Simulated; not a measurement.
# AlP+ (doublet): trial inputs and their diagnosis

2 inputs are run for AlP+ (doublet) as typed; the log has to tell whether the result can be used and what must change.

Program: an electronic-structure code, Gaussian basis. Level of theory: the settings change from run to run. These are calculated values, not measurements.

17 further runs of the same task are left out: 7 that didn't finish, 10 set aside as unsound or not needed.

## 1. The system

The geometry is a PBE0/def2-TZVP stationary point (not a proven minimum) of the parent state, kept for this charge and spin.

2 atoms, charge 1, spin multiplicity 2.

Atoms are counted from 1 here; the program's logs count them from 0.

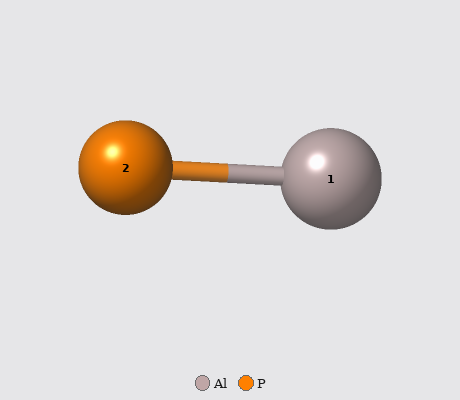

The structure; aluminium light grey, phosphorus orange; atoms are numbered from 1 in the order of the file.

## 2. Attempt 1

Contents of in.yaml:

```yaml
crystal:
  periodic: [false, false, false]
  atoms:
    - {symbol: Al, position_ang: [0.000000, 0.000000, 0.000000]}
    - {symbol: P, position_ang: [0.000000, 0.000000, 2.208000]}
basis:
  gaussian: {orbitals: STO-3G}
total_charge: 1
magnetization: {spin_polarized: false, initial_magnetization: 1}
correlation: {active_space: {ras: {orbitals: [3, 1, 4], electrons: 27, max_holes: 2, max_particles: 2}, fixed_orbitals: true}}
scf: {lower_state_search: off}
```

Run with:

```sh
$ dft run in.yaml --threads 1 --pin off --events-out ev --progress --plain --max-ram 2393MiB
```

What it wrote:

```text
Functional definition: HF
  name "HF"
  cite "Fock, Z. Phys. 61, 126 (1930) doi:10.1007/BF01340294"
  parent pbe
  exchange = exact_x
  correlation = 0
these checks for a lower state are left out or cut short: stability, starts, cluster_reference, orbital_swaps, neighbouring_geometries, increment
184 factors; integrals over basis functions are off by at most 6.3e-5 eV
mean field evaluation 1: about -15659.8565 eV, gradient 2.4e1 eV
mean field evaluation 2: about -15659.8609 eV, gradient 2.4e1 eV
mean field evaluation 4: about -15663.9112 eV, gradient 6.9e0 eV
mean field evaluation 8: about -15664.2965 eV, gradient 5.2e-3 eV
mean field -15664.29647715 eV, -575.6522778937 hartree, gradient 3.4e-6 eV, S^2 0.750000; 0 other end points of the search recorded, 0 dependent functions left out
reference -15664.29647715 eV, -575.6522778937 hartree; 14, 13 occupied and 4, 5 virtual orbitals, 184 factors
Error: 27 electrons in 8 orbitals form no window around the highest filled level of the reference
```

It took 0.09 s on 1 thread of Intel Xeon Platinum 8488C, shared host.

**Diagnosis.** The run stopped with an error. The electron count of the restricted space is wrong. Fix: count the correlated electrons again.

## 3. Attempt 2

Contents of in.yaml:

```yaml
crystal:
  periodic: [false, false, false]
  atoms:
    - {symbol: Al, position_ang: [0.000000, 0.000000, 0.000000]}
    - {symbol: P, position_ang: [0.000000, 0.000000, 2.208000]}
basis:
  gaussian: {orbitals: STO-3G}
total_charge: 1
magnetization: {spin_polarized: false, initial_magnetization: 1}
correlation: {method: sc_nevpt2, electrons: valence, active_space: {window: {electrons: 3, orbitals: 3}, places: [1, 2]}}
```

Same command.

What it wrote:

```text
Error: invalid value for `correlation.active_space`: name one of window, places and ras
```

It took 0.03 s on 1 thread of Intel Xeon Platinum 8488C, shared host.

Diagnosis: The run was refused. The active space is defined twice. Fix: keep one definition.

## 4. How the runs ended

```
attempt               level                ended                                                cause    time
      1         CISD/STO-3G  stopped by an error  the electron count of the restricted space is wrong  0.09 s
      2  NEVPT2(3,3)/STO-3G              refused                    the active space is defined twice  0.03 s
```

1 stopped by an error, 1 refused.
